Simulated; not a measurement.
# SiHCl (triplet): the correlation ladder at distance Cl1–H2 along a hydrogen transfer = 1.616 Å, 6-31G, part 2 of 2

Gaussian basis; 6-31G, core rule «outside noble gas», up to 10 orbitals frozen. Earlier steps stand in the parts before.

**12. CASSCF and NEVPT2, 4 electrons in 4 orbitals**

File in.yaml:

```yaml
crystal:
  periodic: [false, false, false]
  atoms:
    - {symbol: Cl, position_ang: [0.000000, 0.000000, -1.576000]}
    - {symbol: H, position_ang: [0.000000, 0.000000, 0.040000]}
    - {symbol: Si, position_ang: [0.000000, 0.000000, 1.536000]}
basis:
  gaussian: {orbitals: 6-31G}
magnetization: {spin_polarized: false, initial_magnetization: 2}
correlation: {method: sc_nevpt2, electrons: outside_noble_gas, active_space: {window: {electrons: 4, orbitals: 4}}}
```

Launch:

```
> dft run in.yaml --threads 1 --pin off --events-out ev --progress --plain --max-ram 3968MiB --backend cpu
```

The program printed, cut to the lines that bear on the results:

```text
Functional definition: HF
  name "HF"
  cite "Fock, Z. Phys. 61, 126 (1930) doi:10.1007/BF01340294"
  parent pbe
[...]
312 factors; integrals over basis functions are off by at most 2.6e-4 eV
[...]
mean field -20376.46350390 eV, -748.8212221054 hartree, gradient 2.1e-6 eV, S^2 2.000000; 7 other end points of the search recorded, 0 dependent functions left out
reference -20376.46350390 eV, -748.8212221054 hartree; 17, 15 occupied and 11, 13 virtual orbitals, 312 factors
state -20376.93741764 eV, -748.8386381139 hartree
state -20376.93741764 eV, -748.8386381139 hartree; corrected -20378.57464285 eV, -748.8988050306 hartree
state -20376.81274553 eV, -748.8340564984 hartree
state -20376.81274553 eV, -748.8340564984 hartree; corrected -20378.62441903 eV, -748.9006342715 hartree
state -20376.81274553 eV, -748.8340564984 hartree; corrected -20378.62441903 eV, -748.9006342715 hartree
the orbitals are reached from a further start. From the first start the search ends at -20376.93740890 eV, -748.8386377930 hartree
WARN: the results are in doubt because another end's mean lies 0.125 eV lower, and its corrected mean 0.050 eV higher
Total energy: -20378.62441903 eV, -748.9006342715 hartree
In doubt: another end's mean lies 0.125 eV lower, and its corrected mean 0.050 eV higher
```

It took 1.7 s on 1 thread of AMD EPYC 7R13, shared host.

From the report: 16 determinants; active occupations 1.96, 1.00, 1.00, 0.04. Mind the lines of doubt at the end of the log.

**13. CASSCF and MRCISD+Q, 12 electrons in 9 orbitals**

Edit in.yaml of step 12 so:

```diff
@@ -9,2 +9,2 @@
 magnetization: {spin_polarized: false, initial_magnetization: 2}
-correlation: {method: sc_nevpt2, electrons: outside_noble_gas, active_space: {window: {electrons: 4, orbitals: 4}}}
+correlation: {method: fic_mrcisd_q, electrons: outside_noble_gas, active_space: {window: {electrons: 12, orbitals: 9}, shells: [{species: Cl, l: s, shell: 3}, {species: Cl, l: p, shell: 3}, {species: H, l: s, shell: 1}, {species: Si, l: s, shell: 3}, {species: Si, l: p, shell: 3}]}}
```

Same command.

The program printed, cut to the lines that bear on the results:

```text
Functional definition: HF
  name "HF"
  cite "Fock, Z. Phys. 61, 126 (1930) doi:10.1007/BF01340294"
  parent pbe
[...]
536 factors; integrals over basis functions are off by at most 9.2e-8 eV
[...]
mean field -20376.46365094 eV, -748.8212275090 hartree, gradient 2.2e-6 eV, S^2 2.000000; 7 other end points of the search recorded, 0 dependent functions left out
reference -20376.46365094 eV, -748.8212275090 hartree; 17, 15 occupied and 11, 13 virtual orbitals, 536 factors
state -20377.47960298 eV, -748.8585630579 hartree
contracted CI cycle   1: correlation 0.00000000 eV, 0.0000000000 hartree, residual 8.89e0 eV
contracted CI cycle   2: correlation -1.44910987 eV, -0.0532538056 hartree, residual 1.76e0 eV
contracted CI cycle   3: correlation -1.51811128 eV, -0.0557895604 hartree, residual 4.07e-1 eV
contracted CI cycle   4: correlation -1.52185433 eV, -0.0559271150 hartree, residual 9.13e-2 eV
contracted CI cycle   5: correlation -1.52204352 eV, -0.0559340676 hartree, residual 1.92e-2 eV
contracted CI cycle   6: correlation -1.52205077 eV, -0.0559343343 hartree, residual 3.93e-3 eV
contracted CI cycle   7: correlation -1.52205109 eV, -0.0559343460 hartree, residual 7.90e-4 eV
state -20377.47960298 eV, -748.8585630579 hartree; corrected -20379.05285417 eV, -748.9163789726 hartree
Total energy: -20379.05285417 eV, -748.9163789726 hartree
Checks for a lower state left out: starts, orbital_swaps
```

It took 3.7 s on 1 thread of AMD EPYC 7R13, shared host; peak memory 0.35 GiB.

From the report: 1,760 determinants; active occupations 2.00, 2.00, 2.00, 1.98, 1.95, 1.01, 1.00, 0.04, 0.03.

**14. CASSCF and MRCISD+Q(relaxed), 12 electrons in 9 orbitals**

File in.yaml:

```yaml
crystal:
  periodic: [false, false, false]
  atoms:
    - {symbol: Cl, position_ang: [0.000000, 0.000000, -1.576000]}
    - {symbol: H, position_ang: [0.000000, 0.000000, 0.040000]}
    - {symbol: Si, position_ang: [0.000000, 0.000000, 1.536000]}
basis:
  gaussian: {orbitals: 6-31G}
magnetization: {spin_polarized: false, initial_magnetization: 2}
correlation: {method: fic_mrcisd_q_relaxed, electrons: outside_noble_gas, active_space: {window: {electrons: 12, orbitals: 9}, shells: [{species: Cl, l: s, shell: 3}, {species: Cl, l: p, shell: 3}, {species: H, l: s, shell: 1}, {species: Si, l: s, shell: 3}, {species: Si, l: p, shell: 3}]}}
```

Launched as before.

The program printed, cut to the lines that bear on the results:

```text
Functional definition: HF
  name "HF"
  cite "Fock, Z. Phys. 61, 126 (1930) doi:10.1007/BF01340294"
  parent pbe
[...]
536 factors; integrals over basis functions are off by at most 9.2e-8 eV
[...]
mean field -20376.46365094 eV, -748.8212275090 hartree, gradient 2.2e-6 eV, S^2 2.000000; 7 other end points of the search recorded, 0 dependent functions left out
reference -20376.46365094 eV, -748.8212275090 hartree; 17, 15 occupied and 11, 13 virtual orbitals, 536 factors
state -20377.47960298 eV, -748.8585630579 hartree
contracted CI cycle   1: correlation 0.00000000 eV, 0.0000000000 hartree, residual 8.89e0 eV
contracted CI cycle   2: correlation -1.44910987 eV, -0.0532538056 hartree, residual 1.84e0 eV
contracted CI cycle   3: correlation -1.52539600 eV, -0.0560572689 hartree, residual 5.46e-1 eV
contracted CI cycle   4: correlation -1.53218069 eV, -0.0563066017 hartree, residual 2.02e-1 eV
contracted CI cycle   5: correlation -1.53308832 eV, -0.0563399567 hartree, residual 7.51e-2 eV
contracted CI cycle   6: correlation -1.53323455 eV, -0.0563453305 hartree, residual 3.54e-2 eV
contracted CI cycle   7: correlation -1.53326849 eV, -0.0563465777 hartree, residual 1.91e-2 eV
contracted CI cycle   8: correlation -1.53328095 eV, -0.0563470358 hartree, residual 1.08e-2 eV
contracted CI cycle   9: correlation -1.53328383 eV, -0.0563471416 hartree, residual 5.10e-3 eV
contracted CI cycle  10: correlation -1.53328446 eV, -0.0563471648 hartree, residual 2.46e-3 eV
contracted CI cycle  11: correlation -1.53328463 eV, -0.0563471708 hartree, residual 1.27e-3 eV
state -20377.47960298 eV, -748.8585630579 hartree; corrected -20379.06539274 eV, -748.9168397566 hartree
Total energy: -20379.06539274 eV, -748.9168397566 hartree
Checks for a lower state left out: starts, orbital_swaps
```

Run time: 4.7 s. Hardware: 1 thread of AMD EPYC 7R13, shared host; peak memory 0.36 GiB.

From the report: 1,760 determinants; active occupations 2.00, 2.00, 2.00, 1.98, 1.95, 1.01, 1.00, 0.04, 0.03.

**15. CASSCF and NEVPT2, 12 electrons in 9 orbitals**

File in.yaml:

```yaml
crystal:
  periodic: [false, false, false]
  atoms:
    - {symbol: Cl, position_ang: [0.000000, 0.000000, -1.576000]}
    - {symbol: H, position_ang: [0.000000, 0.000000, 0.040000]}
    - {symbol: Si, position_ang: [0.000000, 0.000000, 1.536000]}
basis:
  gaussian: {orbitals: 6-31G}
magnetization: {spin_polarized: false, initial_magnetization: 2}
correlation: {method: sc_nevpt2, electrons: outside_noble_gas, active_space: {window: {electrons: 12, orbitals: 9}, shells: [{species: Cl, l: s, shell: 3}, {species: Cl, l: p, shell: 3}, {species: H, l: s, shell: 1}, {species: Si, l: s, shell: 3}, {species: Si, l: p, shell: 3}]}}
```

Launched as before.

The program printed, cut to the lines that bear on the results:

```text
Functional definition: HF
  name "HF"
  cite "Fock, Z. Phys. 61, 126 (1930) doi:10.1007/BF01340294"
  parent pbe
[...]
536 factors; integrals over basis functions are off by at most 9.2e-8 eV
[...]
mean field -20376.46365094 eV, -748.8212275090 hartree, gradient 2.2e-6 eV, S^2 2.000000; 7 other end points of the search recorded, 0 dependent functions left out
reference -20376.46365094 eV, -748.8212275090 hartree; 17, 15 occupied and 11, 13 virtual orbitals, 536 factors
state -20377.47960298 eV, -748.8585630579 hartree
state -20377.47960298 eV, -748.8585630579 hartree; corrected -20378.67153378 eV, -748.9023657068 hartree
Total energy: -20378.67153378 eV, -748.9023657068 hartree
Checks for a lower state left out: starts, orbital_swaps
```

Run time: 2.4 s. Hardware: 1 thread of AMD EPYC 7R13, shared host.

From the report: 1,760 determinants; active occupations 2.00, 2.00, 2.00, 1.98, 1.95, 1.01, 1.00, 0.04, 0.03.

**16. Full CI**

File in.yaml:

```yaml
crystal:
  periodic: [false, false, false]
  atoms:
    - {symbol: Cl, position_ang: [0.000000, 0.000000, -1.576000]}
    - {symbol: H, position_ang: [0.000000, 0.000000, 0.040000]}
    - {symbol: Si, position_ang: [0.000000, 0.000000, 1.536000]}
basis:
  gaussian: {orbitals: 6-31G}
magnetization: {spin_polarized: false, initial_magnetization: 2}
correlation: {method: fci, electrons: outside_noble_gas}
```

Launch:

```
> dft run in.yaml --threads 2 --pin off --events-out ev --progress --plain --max-ram 23808MiB --backend cuda --devices 0, --max-vram 18GiB
```

The program printed, cut to the lines that bear on the results:

```text
Functional definition: HF
  name "HF"
  cite "Fock, Z. Phys. 61, 126 (1930) doi:10.1007/BF01340294"
  parent pbe
[...]
536 factors; integrals over basis functions are off by at most 9.2e-8 eV
[...]
mean field -20376.46365094 eV, -748.8212275090 hartree, gradient 2.2e-6 eV, S^2 2.000000; 7 other end points of the search recorded, 0 dependent functions left out
[...]
10 core orbitals not correlated: weight in the atoms' cores, before any rotation towards them, 1.000 or more for the frozen orbitals, at most 0.000 for the correlated occupied ones
reference -20376.46365094 eV, -748.8212275090 hartree; 7, 5 occupied and 11, 13 virtual orbitals, 536 factors
state -20379.07597589 eV, -748.9172286801 hartree
Total energy: -20379.07597589 eV, -748.9172286801 hartree
```

Wall time 29 s (1 × H100 (card shared with other runs) with 2 threads of AMD EPYC 7R13, shared host); peak host memory 0.79 GiB.

From the report: 86,155,328 determinants, symmetry B1.

**17. How many determinants matter**

Natural occupations of the FCI state about the gap (report; correlated orbitals 2 to 11): 1.986, 1.983, 1.971, 1.934, 1.005, 0.998, 0.042, 0.034, 0.013, 0.012. The count of effectively unpaired electrons, Σ n²(2 − n)², is 2.03; a single determinant of this spin has 2.

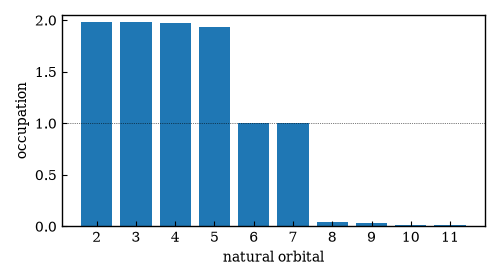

Natural occupations of the FCI state.

**18. Misses and costs**

The yardstick is full CI for this spin, exact in this basis with these frozen cores. Rows without a time come out of other runs: HF, MP2 and CCSD of CCSD(T), CCSDT of CCSDT(Q), CASSCF and MRCISD of the multireference runs.

Differences are taken before rounding.

| method | energy from the lowest RHF (kJ/mol) | from FCI (kJ/mol) | time |
| --- | --- | --- | --- |
| RHF | 0.0 | +252.1 |  |
| UHF | -13.9 | +238.2 |  |
| RMP2 | -196.4 | +55.7 |  |
| UMP2 | -192.4 | +59.7 |  |
| CISD | -235.8 | +16.3 | 1 s |
| RCCSD | -246.9 | +5.2 |  |
| UCCSD | -247.2 | +4.9 |  |
| RCCSD(T) | -250.6 | +1.5 | 1.3 s |
| UCCSD(T) | -250.7 | +1.4 | 2.3 s |
| BCCD(T) | -250.6 | +1.5 | 1.8 s |
| RCCSDT | -251.8 | +0.3 |  |
| UCCSDT | -251.9 | +0.2 |  |
| RCCSDT(Q) | -252.0 | 0.0 | 5.5 s |
| UCCSDT(Q) | -252.1 | 0.0 | 6 s |
| RCCSDTQ | -252.1 | 0.0 | 27 s (GPU) |
| UCCSDTQ | -252.1 | 0.0 | 28 s (GPU) |
| CASSCF pair | -45.7 | +206.3 |  |
| MRCISD pair | -238.2 | +13.9 |  |
| MRCISD+Q pair | -249.4 | +2.6 | 2.8 s |
| CASSCF valence | -98.0 | +154.0 |  |
| NEVPT2 valence | -213.0 | +39.0 | 2.4 s |
| MRCISD valence | -244.9 | +7.2 |  |
| MRCISD+Q valence | -249.8 | +2.2 | 3.7 s |
| MRCISD+Q(relaxed) valence | -251.0 | +1.0 | 4.7 s |
| FCI | -252.1 | 0 | 29 s (GPU) |

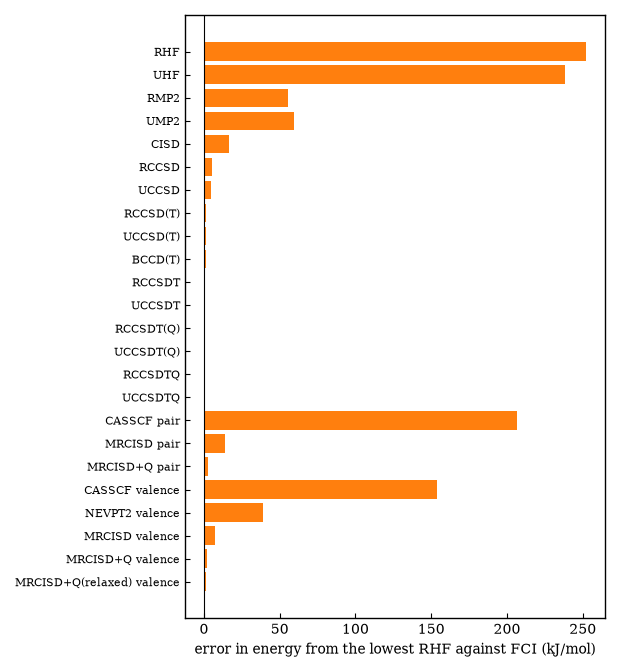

Deviations from FCI, method by method.

Some runs used a GPU and others CPU threads alone; cost is compared among the CPU runs only.

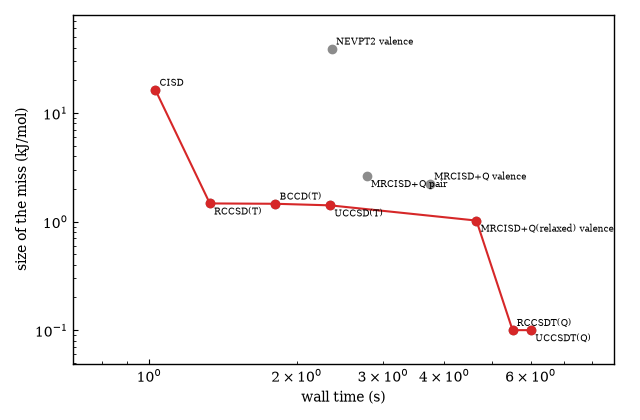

Accuracy for the time spent; red marks the levels that beat every quicker one drawn. Misses under 0.1 kJ/mol are drawn at that value. Times are from a shared host.

Not comparable, so not listed: CASSCF and NEVPT2, 4 electrons in 4 orbitals (they don't share determinant, frozen orbitals or solution with the rows shown, or repeat one).

**19. What came out**

The summary covers parts 1 to 2.

| quantity | value |
| --- | --- |
| FCI below the RHF energy | -2.6125 eV |
| RMP2 from FCI | +55.7 kJ/mol |
| UMP2 from FCI | +59.7 kJ/mol |
| RCCSD from FCI | +5.2 kJ/mol |
| RCCSD(T) from FCI | +1.5 kJ/mol |
| UCCSD(T) from FCI | +1.4 kJ/mol |
| RCCSDT(Q) from FCI | 0.0 kJ/mol |
| UCCSDT(Q) from FCI | 0.0 kJ/mol |
| MRCISD+Q pair from FCI | +2.6 kJ/mol |
| NEVPT2 valence from FCI | +39.0 kJ/mol |
| MRCISD+Q valence from FCI | +2.2 kJ/mol |
| levels within 1 kcal/mol (43 meV) | RCCSD(T), UCCSD(T), BCCD(T), RCCSDT, UCCSDT, RCCSDT(Q), UCCSDT(Q), RCCSDTQ, UCCSDTQ, MRCISD+Q pair, MRCISD+Q valence, MRCISD+Q(relaxed) valence |
| T1 diagnostic | 0.021 |
| effectively unpaired electrons | 2.03 |

What this shows: RCCSD(T) misses by +1.5 kJ/mol, 0.6 % of the correlation energy. One determinant dominates. Of the multireference levels listed MRCISD+Q(relaxed) valence comes nearest in total energy (+1.0 kJ/mol), which doesn't show that its space is the better one. These misses are within one basis, not against nature; the frozen cores of restricted and unrestricted runs differ, which can shift their rows.

For cost: UCCSDT(Q) gets within 0.0 kJ/mol in 6 s; the quickest level in the cost chart, CISD, takes 1 s and misses by 16.3 kJ/mol.
